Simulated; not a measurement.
# GW calculation, with input and output: SnSe2

The run: GW calculation of SnSe2 (P-3m1, 3 atoms in the cell). Method and program: DFT, LDA, plane waves, PAW, no spin polarisation.

The structure derives from an entry of the Crystallography Open Database. The geometry comes from this level: r2scan-rvv10. It belongs to a series of runs on one base structure; here: G0W0 settings.

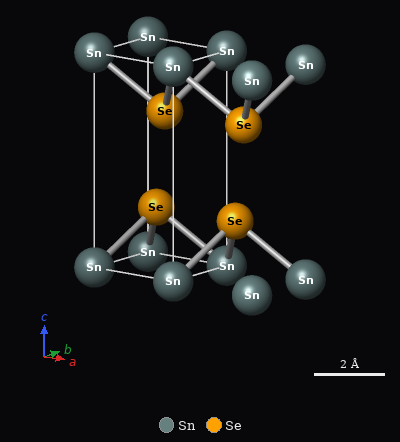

Figure 1. The structure (ball-and-stick view of the cell of the calculation, repeated 2 × 1 × 1, seen slightly off an axis). An atom can appear more than once, as a periodic image.

**Input file**
```yaml
crystal:
  lattice:
    - [3.8251638404, 0.0, 0.0]
    - [-1.9125819202, 3.3126890594, 0.0]
    - [0.0, 0.0, 6.2270561301]
  atoms:
    - { symbol: Sn, position: [0.0, 0.0, 0.0] }
    - { symbol: Se, position: [0.3333333333, 0.6666666667, 0.2530760434] }
    - { symbol: Se, position: [0.6666666667, 0.3333333333, 0.7469239566] }
kpoints:
  mp_grid: { grid: [6, 6, 2] }
hamiltonian:
  xc: lda
scf:
  occupations: { method: fixed }
gw:
  n_empty_bands: 90
  ecut_chi: 110
  qp_bands: [v1, c1]
  qp_kpoints: band_edges
  screening: { model: godby_needs }
```

Launched with:
```bash
dft run input.yaml --threads 4 --pin off --max-ram 3686MiB --backend cpu --events-out ev --progress --plain --runs-dir out
```

**Log**
```
Engine: dft, aarch64-unknown-linux-gnu
Pseudopotentials: kind: paw
Pseudopotential: Sn, paw, valence charge 14, recommended cutoff 420 eV (normal), Sn.paw
Pseudopotential: Se, paw, valence charge 16, recommended cutoff 420 eV (normal), Se.paw
Functional definition: SPW92
  exchange = slater_x
  correlation = pw_c
Crystal: 3 atoms, lattice volume = 78.907 Å³
Basis set: ecut = 420 eV, 1545 PW (Γ)
Bands: 28, of which v1, the nominal top of the filled ones, is band 23 counted from 1 (22 counted from 0)
Symmetry: 12 space group operations
Space group: P-3m1 (ITA 164), of the structure as read, at distance tolerance 4.3e-5 Å
k-points: 14 of 72
Non-local potential: Sn, projectors of the file, l = 0: 2, l = 1: 2, l = 2: 2, l = 3: 2
Non-local potential: Se, projectors of the file, l = 0: 2, l = 1: 2, l = 2: 3, l = 3: 1
PAW form: soft (Blöchl's): semilocal exchange-correlation on the pseudo side does not see the compensation charge
PAW frozen core: Sn, regenerated for the run's functional, and the local potential with it (the file was generated under x = pbe(κ = 0.804, μ = 0.2195149727645171), c = pbe(β = 0.06672455060314922))
PAW frozen core: Se, regenerated for the run's functional, and the local potential with it (the file was generated under x = pbe(κ = 0.804, μ = 0.2195149727645171), c = pbe(β = 0.06672455060314922))
PAW one-centre angular grid: Sn, 590 points (default); XC on 64 Gauss nodes
PAW one-centre angular grid: Se, 590 points (default); XC on 64 Gauss nodes
Initial density: superposition of atomic densities (neutral atoms: chi_scale 0, normalization atom), corrected by the library's trained network
Initial wavefunctions: pseudopotential atomic-orbital guess
Functional: x = slater, c = lda
SCF iter   1: F=—  HF=-16647.004779 eV  |F-HF|=—  |Δ(HF+E_count)|=         —  Δρ=5.26e-3  dr2=9.80e-3  ethr=1.77e-3  ⟨swp⟩=5.0  Hψ=1424  notcnv=0  defer=36
preconditioner: auto → Resta (q_TF=auto, 2.494 Å⁻¹)  ε∞=2.8  [insulator: Δε(μ)=0.657 eV  Ē_g=15.924 eV  n_scr=22 (ndim 8)  ℏωp=21.3 eV  f_vac=0.078  ε∞_Penn≈2.8]
SCF iter   2: F=—  HF=-16646.999608 eV  |F-HF|=—  |Δ(HF+E_count)|=   5.17e-3  Δρ=2.60e-3  dr2=2.47e-3  ethr=2.13e-5  ⟨swp⟩=2.0  Hψ=716  notcnv=0  defer=40
SCF iter   3: F=—  HF=-16646.998955 eV  |F-HF|=—  |Δ(HF+E_count)|=   6.53e-4  Δρ=3.80e-4  dr2=1.05e-4  ethr=5.37e-6  ⟨swp⟩=2.0  Hψ=590  notcnv=0  defer=40
SCF iter   4: F=—  HF=-16646.998946 eV  |F-HF|=—  |Δ(HF+E_count)|=   9.13e-6  Δρ=1.12e-4  dr2=1.93e-5  ethr=2.29e-7  ⟨swp⟩=2.0  Hψ=706  notcnv=0  defer=40
SCF iter   5: F=—  HF=-16646.998937 eV  |F-HF|=—  |Δ(HF+E_count)|=   9.23e-6  Δρ=2.72e-5  dr2=1.01e-6  ethr=4.20e-8  ⟨swp⟩=2.0  Hψ=700  notcnv=0  defer=14
SCF iter   6: F=—  HF=-16646.998937 eV  |F-HF|=—  |Δ(HF+E_count)|=   4.21e-8  Δρ=1.34e-5  dr2=1.59e-7  ethr=2.19e-9  ⟨swp⟩=2.1  Hψ=552  notcnv=0  defer=14
SCF iter   7: F=-16646.998937 eV  HF=-16646.998937 eV  |F-HF|=3.10e-9  |Δ(HF+E_count)|=   4.77e-8  Δρ=2.62e-6  dr2=6.35e-9  ethr=2.17e-10  ⟨swp⟩=8.3  Hψ=1502  notcnv=0
SCF 1 converged in 7 iterations: F = -16646.998937 eV  dr2 = 6.35e-9
  greatest PAW one-centre occupation: 1.000 electrons in one spin orbital (limit 2), on the Se atom at site 2 (counted from 0), in its partial waves of l = 2
```

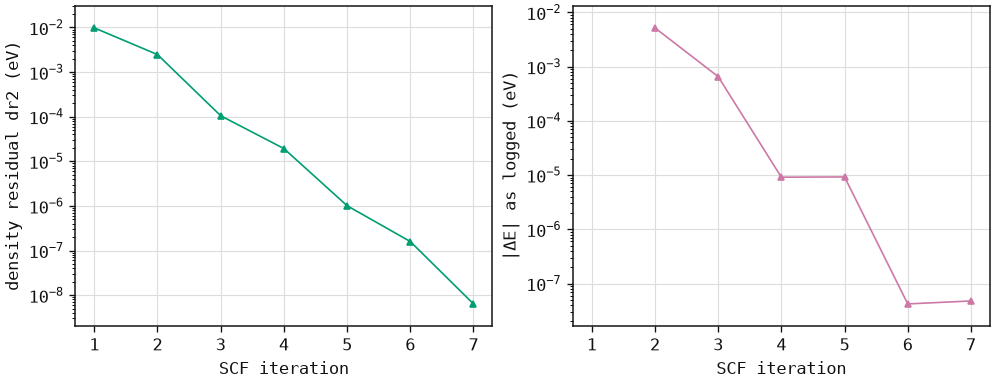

Figure 2. Convergence of the self-consistent field: density residual dr2 and size of the energy change against the SCF iteration. The residual falls at every step.

```
NSCF: frozen V_eff on 14 k-points
G₀W₀ screening: q 1/14
G₀W₀ screening: q 2/14 (q-point 11)
G₀W₀ screening: q 3/14 (q-point 12)
G₀W₀ screening: q 4/14 (q-point 3)
G₀W₀ screening: q 5/14 (q-point 4)
G₀W₀ screening: q 6/14 (q-point 5)
G₀W₀ screening: q 7/14 (q-point 6)
G₀W₀ screening: q 8/14 (q-point 9)
G₀W₀ screening: q 9/14 (q-point 10)
G₀W₀ screening: q 10/14 (q-point 7)
G₀W₀ screening: q 11/14 (q-point 8)
G₀W₀ screening: q 12/14 (q-point 13)
G₀W₀ screening: q 13/14 (q-point 14)
G₀W₀ screening: q 14/14 (q-point 2)
G₀W₀ self-energy: k 1/12
G₀W₀ self-energy: k 2/12
G₀W₀ self-energy: k 3/12
G₀W₀ self-energy: k 4/12
G₀W₀ self-energy: k 5/12
G₀W₀ self-energy: k 6/12
G₀W₀ self-energy: k 7/12
G₀W₀ self-energy: k 8/12
G₀W₀ self-energy: k 9/12
G₀W₀ self-energy: k 10/12
G₀W₀ self-energy: k 11/12
G₀W₀ self-energy: k 12/12
SCF converged after 7 iterations
Free energy (F): -16646.998937 eV
Harris-Foulkes:  -16646.998937 eV  (|F-HF|=3.10e-9)
Internal energy: -16646.998937 eV  (E = F + TS)
E sigma→0 (E₀):  -16646.998937 eV
Fermi energy:    7.463672 eV
--- Per-component energies (eV) ---
  E_band       = -887.558513
  E_kinetic    = 426.809598
  E_local      = -6130.461361  (includes V_loc(G=0)·N_el)
  E_nonlocal   = -1204.911003
  E_hartree    = 3125.265013
  E_xc         = -584.884679
  E_vxc        = -294.299337  (∫ρ·V_xc dr)
  E_paw        = -7653.267673  (= ΣΔE_a)
  E_vpaw       = 64.770861  (= ΣTr[D̂ρ^β])
  E_aug_tail   = -0.001259  (compensation charges beyond the density's cutoff)
  E_ewald      = -4630.407196
  E_core_change = 4.859623  (= ΣΔE_core)
  E_smearing   = -0.000000  (= −TS)
  E_closure    = -0.000000  (closes the sum)
  Σ components = -16646.998937   (vs F -16646.998937, Δ=0.00e0)
--- Band table (eV; the first three rows and the last of 14) ---
  k-point 0: bands = ["-39.4813", "-39.4813", "-39.4813", "-39.4813", "-39.4584", "-39.4584", "-39.4579", "-39.4579", "-39.4491", "-39.4489", "-13.6172", "-13.6172", "-13.5785", "-13.5664", "-13.5664", "-6.3285", "-4.7045", "1.2682", "6.9327", "6.9327", "7.2189", "7.2189", "7.3790", "8.2951", "10.4238", "12.0547", "12.0547", "15.4863"]
  k-point 1: bands = ["-39.4813", "-39.4813", "-39.4813", "-39.4813", "-39.4582", "-39.4582", "-39.4581", "-39.4581", "-39.4491", "-39.4490", "-13.6172", "-13.6172", "-13.5784", "-13.5664", "-13.5664", "-6.1462", "-5.0463", "2.1159", "5.3590", "6.8342", "6.8342", "7.3807", "7.3807", "9.8175", "10.3145", "11.7936", "11.7936", "15.3047"]
  k-point 2: bands = ["-39.4813", "-39.4813", "-39.4812", "-39.4812", "-39.4584", "-39.4584", "-39.4580", "-39.4579", "-39.4490", "-39.4489", "-13.6291", "-13.6083", "-13.5745", "-13.5691", "-13.5648", "-6.0629", "-4.5400", "1.3004", "4.9333", "5.9815", "6.1453", "7.4081", "7.4637", "9.5959", "11.0606", "12.1542", "12.4767", "14.6730"]
  k-point 13: bands = ["-39.4810", "-39.4810", "-39.4809", "-39.4809", "-39.4583", "-39.4583", "-39.4583", "-39.4582", "-39.4487", "-39.4487", "-13.6342", "-13.6342", "-13.5654", "-13.5654", "-13.5471", "-4.3181", "-4.3181", "0.1733", "3.4161", "3.4161", "3.8706", "7.1065", "7.1065", "9.7255", "11.8887", "11.8887", "13.3969", "15.5943"]
--- G₀W₀: ω_p = 28.3517 eV, 72 q-points, 90 empty bands' worth ---
  eigenvalues of the whole cell's RPA ε∞ on this k-mesh (on a slab, of 1 + 4πα/V) = 11.9120, 14.6015, 14.6015; static W/v taken at q = 0 is 0.076245
  GN-PPA: 1341498/3087167 pairs with Re ω̃² < 0 across q-mesh
  bands read: the sum over 113 bands ends inside a degenerate multiplet in 2 slots, whose members it reads at an even weight; the widest, k=1: bands 113 to 114 (counted from 1) at 1/2 each
  gw.qp_kpoints: band_edges: 12 of 14 stored k-points solved, in 1 pass; an edge of the gap read off the rows below is read off those points alone
    valence top: of the k-points left out ik 9 came nearest to being solved in a further pass, in band 23 (counted from 1, as in the quasiparticle table): it holds the edge there only if its correction is more favourable than any solved in that band by at least 0.767 eV; those differ by 0.202 eV
    conduction bottom: of the k-points left out ik 10 came nearest to being solved in a further pass, in band 24 (counted from 1, as in the quasiparticle table): it holds the edge there only if its correction is more favourable than any solved in that band by at least 0.789 eV; those differ by 0.241 eV
    ik  band        ε_KS         Σx   Σc(E_QP)       V_xc       Z   E_QP_lin       E_QP  E_QP is
     0    23      7.3790   -17.8474     2.0816   -15.7824  0.7751     7.3955     7.3955  root
     0    24      8.2951   -11.7607    -2.8541   -15.4177  0.7997     9.1006     9.0979  root
     1    23      7.3807   -17.5637     1.6898   -15.9267  0.7773     7.4334     7.4334  root
     1    24      9.8175   -12.2796    -3.2486   -16.3888  0.7909    10.6883    10.6782  root
     2    23      7.4637   -17.6038     1.7176   -15.9367  0.7764     7.5142     7.5142  root
     2    24      9.5959   -12.4022    -3.1283   -16.3550  0.7886    10.4265    10.4204  root
     3    23      7.2825   -17.4015     1.7734   -15.6568  0.7759     7.3113     7.3113  root
     3    24      9.5443   -11.5216    -3.2460   -15.5430  0.7900    10.3238    10.3197  root
     4    23      7.3449   -17.5881     1.7960   -15.8172  0.7758     7.3700     7.3700  root
     4    24      8.8902   -11.2345    -3.0461   -14.9593  0.7911     9.5712     9.5690  root
     5    23      6.9868   -17.2603     1.9206   -15.3235  0.7744     6.9707     6.9707  root
     5    24      8.5405   -11.0901    -2.9557   -14.7134  0.7925     9.2101     9.2081  root
     6    23      7.2454   -17.5762     1.8435   -15.7434  0.7758     7.2560     7.2560  root
     6    24      8.5630   -11.6164    -2.7889   -15.0245  0.7905     9.1840     9.1822  root
     7    23      6.8425   -17.2268     1.9862   -15.2056  0.7739     6.8074     6.8074  root
     7    24      8.1198   -11.4165    -2.6984   -14.7361  0.7912     8.7426     8.7410  root
     8    23      7.3257   -17.4312     1.9338   -15.4877  0.7756     7.3160     7.3160  root
     8    24      9.4874   -11.6695    -3.2698   -15.7257  0.7864    10.2776    10.2739  root
    11    23      6.9794   -17.2975     2.0569   -15.1905  0.7752     6.9293     6.9294  root
    11    24      9.1364   -11.6322    -3.1503   -15.5310  0.7875     9.8875     9.8850  root
    12    23      5.9351   -16.4548     2.3730   -13.9327  0.7699     5.7857     5.7860  root
    12    24      8.6075   -10.4862    -3.0203   -14.1401  0.7926     9.2430     9.2411  root
    13    23      7.1065   -17.4446     1.9940   -15.4292  0.7747     7.0852     7.0852  root
    13    24      9.7255   -11.8735    -3.5013   -16.2244  0.7825    10.5771    10.5750  root
```

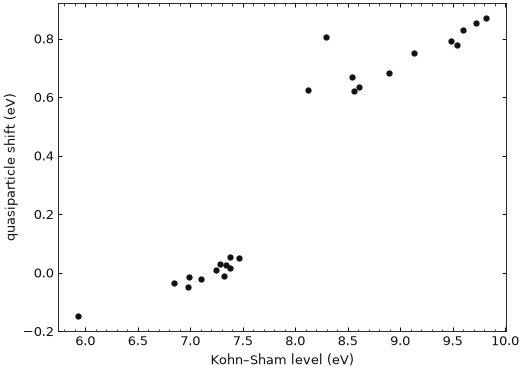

Figure 3. Quasiparticle corrections (linearised) against the Kohn–Sham levels, for the bands and k-points computed. On this mesh the gap goes from 0.66 to 1.23 eV.

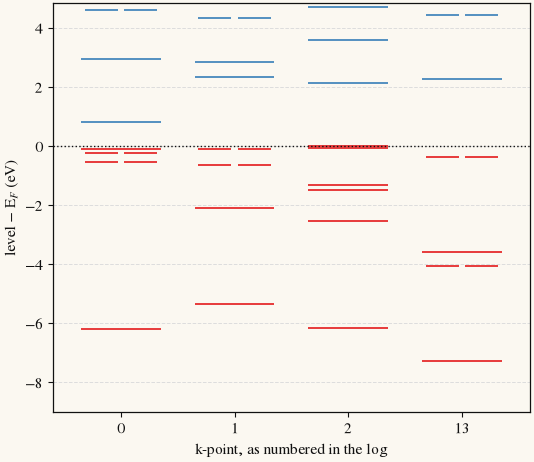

Figure 4. Kohn–Sham levels near the Fermi level (dotted) at the few k-points that the log prints; levels within 0.02 eV of each other stand side by side. Among these points the highest filled and lowest empty levels are 0.83 eV apart; the gap on the full mesh, 0.66 eV, has an edge at a point that isn't printed.

**Results in brief**

```json
{"quantity": "outcome", "value": "converged"}
{"quantity": "space group (tolerance 0.01 Å)", "value": "P-3m1 (164)"}
{"quantity": "electrons treated", "value": "46"}
{"quantity": "free energy", "value": "−16646.9989 eV"}
{"quantity": "Fermi energy", "value": "7.464 eV"}
{"quantity": "gap on the k-point mesh", "value": "0.66 eV"}
{"quantity": "quasiparticle gap on the mesh", "value": "1.23 eV"}
{"quantity": "hardware", "value": "4 threads of Arm Neoverse N1, 98 GiB of memory available, shared host"}
{"quantity": "wall time", "value": "44 s (CPU time 2.7 min)"}
{"quantity": "peak memory", "value": "0.49 GiB"}
```

Settings chosen away from the usual ones: G0W0 settings. The GW levels are not extrapolated in basis or mesh.
